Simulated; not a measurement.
**P2H4 (singlet): one geometry, many settings**

What do other methods and options give for P2H4 (singlet) at this geometry, and how long do they take?

Program: an electronic-structure code, Gaussian basis. Level of theory: the settings change from run to run. These are calculated values, not measurements.

19 further runs of the same task are left out: 3 for a known fault of the program, 8 that didn't finish, 8 set aside as unsound or not needed.

### 1 The geometry

The geometry is a PBE0/def2-TZVP stationary point (not a proven minimum).

6 atoms, charge 0, spin multiplicity 1.

Atoms are counted from 1 here; the program's logs count them from 0.

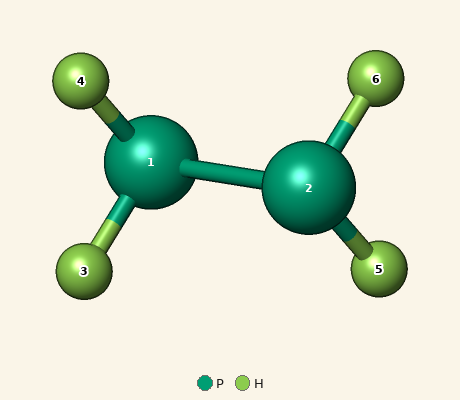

The structure; phosphorus teal, hydrogen green; atoms are numbered from 1 in the order of the file.

### 2 BCCD on RHF/cc-pVDZ

File in.yaml:

```yaml
crystal:
  periodic: [false, false, false]
  atoms:
    - {symbol: P, position_ang: [-0.131922, 0.000000, 1.106074]}
    - {symbol: P, position_ang: [0.131922, 0.000000, -1.106074]}
    - {symbol: H, position_ang: [0.834303, -1.022760, 1.311716]}
    - {symbol: H, position_ang: [0.834305, 1.022759, 1.311716]}
    - {symbol: H, position_ang: [-0.834305, -1.022759, -1.311716]}
    - {symbol: H, position_ang: [-0.834303, 1.022760, -1.311716]}
basis:
  gaussian: {orbitals: cc-pVDZ}
magnetization: {spin_polarized: false}
correlation: {method: bccd, electrons: valence}
scf: {lower_state_search: off}
output: {forces: true}
```

Launch:

```bash
$ dft run in.yaml --threads 1 --pin off --events-out ev --progress --plain --max-ram 2393MiB
```

Standard output, cut to the lines that bear on the results:

```text
Functional definition: HF
  name "HF"
  cite "Fock, Z. Phys. 61, 126 (1930) doi:10.1007/BF01340294"
  parent pbe
[...]
556 factors; integrals over basis functions are off by at most 1.2e-3 eV
[...]
mean field -18606.95816977 eV, -683.7931004897 hartree, gradient 1.1e-6 eV, S^2 0.000000; 0 other end points of the search recorded, 0 dependent functions left out
10 core orbitals not correlated: weight in the atoms' cores, before any rotation towards them, 1.000 or more for the frozen orbitals, at most 0.000 for the correlated occupied ones
reference -18606.95816977 eV, -683.7931004897 hartree; 7, 7 occupied and 39, 39 virtual orbitals, 556 factors
second order -6.84014141 eV of doubles, -0.00000000 eV of singles
cycle   1  -7.73636138 eV  change   -9.0e-1 eV  update   7.3e-2
[...]
cycle   9  -8.05785021 eV  change    3.8e-6 eV  update   6.6e-6
[...]
Total energy: -18615.01601998 eV, -684.0892210231 hartree
Atom 0 at    -0.131922     0.000000     1.106074 Å, force    -0.212305     0.000000     0.479737 eV/Å
Atom 1 at     0.131922     0.000000    -1.106074 Å, force     0.212305    -0.000000    -0.479737 eV/Å
Atom 2 at     0.834303    -1.022760     1.311716 Å, force     0.098937    -0.168660     0.052752 eV/Å
Atom 3 at     0.834305     1.022759     1.311716 Å, force     0.098938     0.168660     0.052751 eV/Å
Atom 4 at    -0.834305    -1.022759    -1.311716 Å, force    -0.098938    -0.168660    -0.052751 eV/Å
Atom 5 at    -0.834303     1.022760    -1.311716 Å, force    -0.098937     0.168660    -0.052751 eV/Å
Dipole moment:    -0.000000    -0.000000     0.000000 e Å
Checks for a lower state left out: starts, cluster_reference, orbital_swaps, neighbouring_geometries, increment
```

Wall time 4.4 s (1 thread of Intel Xeon at 2.50GHz, shared host).

From the report: correlation -8.0579 eV; largest double amplitude 0.06.

### 3 MP2 on RHF/STO-3G

in.yaml, as its differences from that of step 2:

```diff
@@ -10,6 +10,5 @@
 basis:
-  gaussian: {orbitals: cc-pVDZ}
+  gaussian: {orbitals: STO-3G, point_charges: [{charge: -1.00, position_ang: [5.762, -0.657, -0.842]}]}
 magnetization: {spin_polarized: false}
-correlation: {method: bccd, electrons: valence}
+correlation: {method: mp2, electrons: outside_noble_gas}
 scf: {lower_state_search: off}
-output: {forces: true}
```

Same command.

Standard output, cut to the lines that bear on the results:

```text
Functional definition: HF
  name "HF"
  cite "Fock, Z. Phys. 61, 126 (1930) doi:10.1007/BF01340294"
  parent pbe
[...]
246 factors; integrals over basis functions are off by at most 1.6e-5 eV
[...]
mean field -18398.59876897 eV, -676.1360337414 hartree, gradient 2.5e-6 eV, S^2 0.000000; 0 other end points of the search recorded, 0 dependent functions left out
10 core orbitals not correlated: weight in the atoms' cores, before any rotation towards them, 1.000 or more for the frozen orbitals, at most 0.000 for the correlated occupied ones
reference -18398.59876897 eV, -676.1360337414 hartree; 7, 7 occupied and 5, 5 virtual orbitals, 246 factors
second order -2.09022932 eV of doubles, -0.00000000 eV of singles
Total energy: -18400.68899829 eV, -676.2128482521 hartree
Checks for a lower state left out: stability, starts, cluster_reference, orbital_swaps, neighbouring_geometries, increment
```

Run time: 0.22 s. Hardware: 1 thread of Intel Xeon at 2.50GHz, shared host.

### 4 HF/cc-pVDZ

in.yaml, as its differences from that of step 3:

```diff
@@ -10,5 +10,7 @@
 basis:
-  gaussian: {orbitals: STO-3G, point_charges: [{charge: -1.00, position_ang: [5.762, -0.657, -0.842]}]}
+  gaussian: {orbitals: cc-pVDZ}
 magnetization: {spin_polarized: false}
-correlation: {method: mp2, electrons: outside_noble_gas}
+hamiltonian: {xc: hf}
+accuracy: high
 scf: {lower_state_search: off}
+output: {orbitals: {seedname: orbitals}}
```

Launched as before.

Standard output:

```text
Functional definition: HF
  name "HF"
  cite "Fock, Z. Phys. 61, 126 (1930) doi:10.1007/BF01340294"
  parent pbe
  exchange = exact_x
  correlation = 0
these checks for a lower state are left out or cut short: stability, starts, cluster_reference, orbital_swaps, neighbouring_geometries, increment
1305 factors; integrals over basis functions are off by at most 2.9e-9 eV
mean field evaluation 1: about -18606.1322 eV, gradient 1.2e1 eV
mean field evaluation 2: about -18606.1666 eV, gradient 1.2e1 eV
mean field evaluation 4: about -18606.9526 eV, gradient 8.0e-1 eV
mean field evaluation 8: about -18606.9583 eV, gradient 1.0e-3 eV
mean field -18606.95825580 eV, -683.7931036513 hartree, gradient 4.6e-8 eV, S^2 0.000000; 0 other end points of the search recorded, 0 dependent functions left out
reference -18606.95825580 eV, -683.7931036513 hartree; 17, 17 occupied and 39, 39 virtual orbitals, 1305 factors
Total energy: -18606.95825580 eV, -683.7931036513 hartree
Checks for a lower state left out: stability, starts, cluster_reference, orbital_swaps, neighbouring_geometries, increment
```

Run time: 1.9 s. Hardware: 1 thread of Intel Xeon at 2.50GHz, shared host.

### 5 MP2 on UHF/cc-pVDZ

in.yaml, as its differences from that of step 4:

```diff
@@ -11,6 +11,3 @@
   gaussian: {orbitals: cc-pVDZ}
-magnetization: {spin_polarized: false}
-hamiltonian: {xc: hf}
-accuracy: high
-scf: {lower_state_search: off}
-output: {orbitals: {seedname: orbitals}}
+magnetization: {spin_polarized: true, initial_magnetization: 0}
+correlation: {method: mp2, electrons: valence}
```

The command is unchanged.

Standard output:

```text
Functional definition: HF
  name "HF"
  cite "Fock, Z. Phys. 61, 126 (1930) doi:10.1007/BF01340294"
  parent pbe
  exchange = exact_x
  correlation = 0
556 factors; integrals over basis functions are off by at most 1.2e-3 eV
mean field evaluation 1: about -18606.1572 eV, gradient 8.2e0 eV
mean field evaluation 2: about -18606.1635 eV, gradient 8.2e0 eV
mean field evaluation 4: about -18606.9533 eV, gradient 5.6e-1 eV
mean field evaluation 8: about -18606.9582 eV, gradient 3.6e-4 eV
mean field -18606.95816977 eV, -683.7931004897 hartree, gradient 1.0e-6 eV, S^2 0.000000; 0 other end points of the search recorded, 0 dependent functions left out
10 core orbitals not correlated: weight in the atoms' cores, before any rotation towards them, 1.000 or more for the frozen orbitals, at most 0.000 for the correlated occupied ones
reference -18606.95816977 eV, -683.7931004897 hartree; 7, 7 occupied and 39, 39 virtual orbitals, 556 factors
second order -6.84014140 eV of doubles, -0.00000000 eV of singles
Total energy: -18613.79831117 eV, -684.0444710497 hartree
```

It took 1.2 s on 1 thread of Intel Xeon at 2.50GHz, shared host.

From the report: ⟨S²⟩ of the determinant 0.000 (pure singlet: 0.00).

### 6 CCSD/aug-cc-pVDZ

in.yaml, as its differences from that of step 5:

```diff
@@ -10,4 +10,5 @@
 basis:
-  gaussian: {orbitals: cc-pVDZ}
-magnetization: {spin_polarized: true, initial_magnetization: 0}
-correlation: {method: mp2, electrons: valence}
+  gaussian: {orbitals: aug-cc-pVDZ}
+magnetization: {spin_polarized: false}
+hamiltonian: {xc: {name: PBE0}}
+correlation: {method: ccsd, electrons: valence}
```

Same command.

Standard output, cut to the lines that bear on the results:

```text
Functional definition: PBE0
  name "PBE0"
  cite "Adamo & Barone, J. Chem. Phys. 110, 6158 (1999) doi:10.1063/1.478522"
  cite "Perdew, Burke & Ernzerhof, Phys. Rev. Lett. 77, 3865 (1996) doi:10.1103/PhysRevLett.77.3865"
  parent pbe
[...]
892 factors; integrals over basis functions are off by at most 1.0e-3 eV
[...]
mean field -18635.36560563 eV, -684.8370545026 hartree, gradient 1.5e-7 eV, S^2 0.000000; 0 other end points of the search recorded, 0 dependent functions left out
10 core orbitals not correlated: weight in the atoms' cores, before any rotation towards them, 1.000 or more for the frozen orbitals, at most 0.000 for the correlated occupied ones
reference -18606.71148632 eV, -683.7840350403 hartree; 7, 7 occupied and 73, 73 virtual orbitals, 892 factors
second order -7.52988701 eV of doubles, -0.19614501 eV of singles
cycle   1  -8.40926770 eV  change   -6.9e-1 eV  update   6.9e-2
[...]
cycle   9  -8.71461995 eV  change    9.3e-6 eV  update   8.0e-6
Total energy: -18615.42610627 eV, -684.1042914165 hartree
```

Wall time 8.5 s (1 thread of Intel Xeon at 2.50GHz, shared host).

From the report: correlation -8.7146 eV; T1 0.011; largest double amplitude 0.03. The orbitals are Kohn-Sham ones, so correlation energy and T1 don't compare with those on Hartree-Fock orbitals.

### 7 CCSD(T) on UHF/STO-3G

in.yaml, as its differences from that of step 6:

```diff
@@ -10,5 +10,5 @@
 basis:
-  gaussian: {orbitals: aug-cc-pVDZ}
-magnetization: {spin_polarized: false}
-hamiltonian: {xc: {name: PBE0}}
-correlation: {method: ccsd, electrons: valence}
+  gaussian: {orbitals: STO-3G}
+magnetization: {spin_polarized: true, initial_magnetization: 0}
+correlation: {method: ccsd_t, electrons: outside_noble_gas}
+scf: {lower_state_search: off}
```

Launched as before.

Standard output, cut to the lines that bear on the results:

```text
Functional definition: HF
  name "HF"
  cite "Fock, Z. Phys. 61, 126 (1930) doi:10.1007/BF01340294"
  parent pbe
[...]
246 factors; integrals over basis functions are off by at most 1.6e-5 eV
[...]
mean field -18398.60407743 eV, -676.1362288238 hartree, gradient 1.0e-6 eV, S^2 0.000000; 0 other end points of the search recorded, 0 dependent functions left out
10 core orbitals not correlated: weight in the atoms' cores, before any rotation towards them, 1.000 or more for the frozen orbitals, at most 0.000 for the correlated occupied ones
reference -18398.60407743 eV, -676.1362288238 hartree; 7, 7 occupied and 5, 5 virtual orbitals, 246 factors
second order -2.08985878 eV of doubles, -0.00000000 eV of singles
cycle   1  -2.69311779 eV  change   -6.0e-1 eV  update   6.7e-2
[...]
cycle   8  -3.03453226 eV  change    4.4e-6 eV  update   4.6e-6
perturbative correction -0.01207437 eV, -0.0004437249 hartree
Total energy: -18401.65068406 eV, -676.2481895523 hartree
Checks for a lower state left out: stability, starts, cluster_reference, orbital_swaps, neighbouring_geometries, increment
```

Run time: 0.75 s. Hardware: 1 thread of Intel Xeon at 2.50GHz, shared host.

From the report: ⟨S²⟩ of the determinant 0.000 (pure singlet: 0.00); correlation -3.0466 eV; T1 0.007; largest double amplitude 0.09.

### 8 BCCD(T) on RHF/cc-pVDZ

in.yaml, as its differences from that of step 7:

```diff
@@ -10,5 +10,5 @@
 basis:
-  gaussian: {orbitals: STO-3G}
-magnetization: {spin_polarized: true, initial_magnetization: 0}
-correlation: {method: ccsd_t, electrons: outside_noble_gas}
-scf: {lower_state_search: off}
+  gaussian: {orbitals: cc-pVDZ}
+magnetization: {spin_polarized: false}
+correlation: {method: bccd_t, electrons: outside_noble_gas}
+scf: {omitted_lower_state_checks: [cluster_reference]}
```

Same command.

Standard output, cut to the lines that bear on the results:

```text
Functional definition: HF
  name "HF"
  cite "Fock, Z. Phys. 61, 126 (1930) doi:10.1007/BF01340294"
  parent pbe
[...]
556 factors; integrals over basis functions are off by at most 1.2e-3 eV
[...]
mean field -18606.95816977 eV, -683.7931004897 hartree, gradient 1.1e-6 eV, S^2 0.000000; 0 other end points of the search recorded, 0 dependent functions left out
10 core orbitals not correlated: weight in the atoms' cores, before any rotation towards them, 1.000 or more for the frozen orbitals, at most 0.000 for the correlated occupied ones
reference -18606.95816977 eV, -683.7931004897 hartree; 7, 7 occupied and 39, 39 virtual orbitals, 556 factors
second order -6.84014141 eV of doubles, -0.00000000 eV of singles
cycle   1  -7.73636140 eV  change   -9.0e-1 eV  update   7.3e-2
[...]
cycle   9  -8.05785021 eV  change    3.8e-6 eV  update   6.6e-6
perturbative correction -0.24374252 eV, -0.0089573723 hartree
Total energy: -18615.25976250 eV, -684.0981783954 hartree
Checks for a lower state left out: cluster_reference
```

Wall time 2.5 s (1 thread of Intel Xeon at 2.50GHz, shared host).

From the report: correlation -8.3016 eV; largest double amplitude 0.06.

### 9 CISD/def2-SVP

in.yaml, as its differences from that of step 8:

```diff
@@ -10,5 +10,4 @@
 basis:
-  gaussian: {orbitals: cc-pVDZ}
-magnetization: {spin_polarized: false}
-correlation: {method: bccd_t, electrons: outside_noble_gas}
-scf: {omitted_lower_state_checks: [cluster_reference]}
+  gaussian: {orbitals: def2-SVP}
+correlation: {active_space: {ras: {orbitals: [7, 0, 39], electrons: 14, max_holes: 2, max_particles: 2}, fixed_orbitals: true}}
+scf: {lower_state_search: full}
```

Launched as before.

Standard output:

```text
Functional definition: HF
  name "HF"
  cite "Fock, Z. Phys. 61, 126 (1930) doi:10.1007/BF01340294"
  parent pbe
  exchange = exact_x
  correlation = 0
529 factors; integrals over basis functions are off by at most 1.1e-3 eV
mean field evaluation 1: about -18600.2864 eV, gradient 1.2e1 eV
mean field evaluation 2: about -18600.2913 eV, gradient 1.2e1 eV
mean field evaluation 4: about -18601.0685 eV, gradient 8.5e-1 eV
mean field evaluation 8: about -18601.0745 eV, gradient 2.5e-5 eV
mean field -18601.07447650 eV, -683.5768787504 hartree, gradient 7.5e-7 eV, S^2 0.000000; 0 other end points of the search recorded, 0 dependent functions left out
reference -18601.07447650 eV, -683.5768787504 hartree; 17, 17 occupied and 39, 39 virtual orbitals, 529 factors
state -18608.23235770 eV, -683.8399260325 hartree
Total energy: -18608.23235770 eV, -683.8399260325 hartree
```

Wall time 4.4 s (1 thread of Intel Xeon at 2.50GHz, shared host).

From the report: 26,730 determinants.

### 10 MP2 on UHF/cc-pVDZ

in.yaml, as its differences from that of step 9:

```diff
@@ -10,4 +10,5 @@
 basis:
-  gaussian: {orbitals: def2-SVP}
-correlation: {active_space: {ras: {orbitals: [7, 0, 39], electrons: 14, max_holes: 2, max_particles: 2}, fixed_orbitals: true}}
+  gaussian: {orbitals: cc-pVDZ}
+magnetization: {spin_polarized: true, initial_magnetization: 0}
+correlation: {method: mp2, electrons: outside_noble_gas}
 scf: {lower_state_search: full}
```

The command is unchanged.

Standard output:

```text
Functional definition: HF
  name "HF"
  cite "Fock, Z. Phys. 61, 126 (1930) doi:10.1007/BF01340294"
  parent pbe
  exchange = exact_x
  correlation = 0
556 factors; integrals over basis functions are off by at most 1.2e-3 eV
mean field evaluation 1: about -18606.1572 eV, gradient 8.2e0 eV
mean field evaluation 2: about -18606.1635 eV, gradient 8.2e0 eV
mean field evaluation 4: about -18606.9533 eV, gradient 5.6e-1 eV
mean field evaluation 8: about -18606.9582 eV, gradient 3.6e-4 eV
mean field -18606.95816977 eV, -683.7931004897 hartree, gradient 1.0e-6 eV, S^2 0.000000; 0 other end points of the search recorded, 0 dependent functions left out
10 core orbitals not correlated: weight in the atoms' cores, before any rotation towards them, 1.000 or more for the frozen orbitals, at most 0.000 for the correlated occupied ones
reference -18606.95816977 eV, -683.7931004897 hartree; 7, 7 occupied and 39, 39 virtual orbitals, 556 factors
second order -6.84014140 eV of doubles, -0.00000000 eV of singles
Total energy: -18613.79831117 eV, -684.0444710497 hartree
```

Wall time 1.4 s (1 thread of Intel Xeon at 2.50GHz, shared host).

From the report: ⟨S²⟩ of the determinant 0.000 (pure singlet: 0.00).

### 11 All runs side by side

Where basis and cores are those of an earlier RCCSDT(Q)/cc-pVDZ run (-18615.3027 eV), and the state is the same kind, the miss against it is given.

| level | correlated | functions | energy (eV) | from RCCSDT(Q) (meV) | time |
| --- | --- | --- | --- | --- | --- |
| BCCD on RHF/cc-pVDZ | valence | 56 | -18615.0160 | 286.7 | 4.4 s |
| MP2 on RHF/STO-3G (beside a point charge) | outside noble gas | 22 | -18400.6890 |  | 0.22 s |
| HF/cc-pVDZ |  | 56 | -18606.9583 | 8344.5 | 1.9 s |
| MP2 on UHF/cc-pVDZ | valence | 56 | -18613.7983 | 1504.4 | 1.2 s |
| CCSD/aug-cc-pVDZ (on PBE0 orbitals) | valence | 90 | -18615.4261 |  | 8.5 s |
| CCSD(T) on UHF/STO-3G | outside noble gas | 22 | -18401.6507 |  | 0.75 s |
| BCCD(T) on RHF/cc-pVDZ | outside noble gas | 56 | -18615.2598 | 43.0 | 2.5 s |
| CISD/def2-SVP | outside noble gas | 56 | -18608.2324 |  | 4.4 s |
| MP2 on UHF/cc-pVDZ | outside noble gas | 56 | -18613.7983 | 1504.4 | 1.4 s |

### 12 Summary of results

| quantity | value |
| --- | --- |
| runs | 9 |
| quickest | MP2 on RHF/STO-3G (beside a point charge), 0.22 s |
| slowest | CCSD/aug-cc-pVDZ (on PBE0 orbitals), 8.5 s |

Total energies in different bases, with other cores or another treatment of relativity can't be set against each other. CCSD/aug-cc-pVDZ (on PBE0 orbitals) took 39 times as long as MP2 on RHF/STO-3G (beside a point charge); the jobs differ in more than the method. Among the correlated runs with a miss given, it spans +43 to +1504 meV. Hartree-Fock, CASSCF and CASCI lack dynamic correlation by design.
